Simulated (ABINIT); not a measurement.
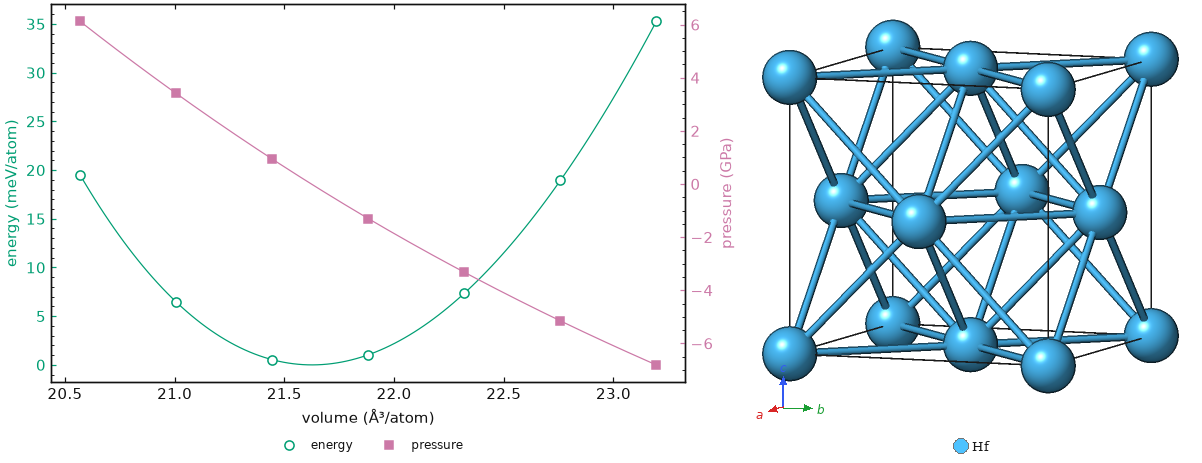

The plot gives the computed energy and pressure against volume for Hf, space group Fm-3m (No. 225). The conventional cell is drawn beside the plot.

Cell as given: a = 3.140 Å, b = 3.140 Å, c = 3.140 Å, α = 60.00°, β = 60.00°, γ = 60.00°; 1 atom.

Method: plane-wave DFT, no spin polarisation; energies at scaled volumes of the given cell, shape and fractions fixed, counted from the fit's minimum, third-order Birch-Murnaghan fit (ABINIT 10.8.3). Level: PBEsol.

k mesh 10×10×10; occupations Fermi–Dirac; smearing width 0.05 eV; potentials PseudoDojo NC SR PBEsol v0.4.1 standard; wave cutoff 789.1 eV.

### How stiff is the solid, and where is its volume at rest?

A third-order Birch–Murnaghan fit gives V0 = 21.63 Å³/atom, B0 = 111 GPa and B′ = 3.9.

### What does the pressure do across the range?

It falls from 6.12 GPa at volume 20.57 Å³/atom to −6.81 GPa at 23.20 Å³/atom, and changes sign near 21.63 Å³/atom.

Note: pressures at fixed basis lie under the slope of the energies.

Time and hardware: the PBEsol equation of state behind this needed 59 s (wall time) on one thread of Arm Neoverse V2. Launch command: `abinit run.abi > log 2>&1`. The host was shared with other jobs.
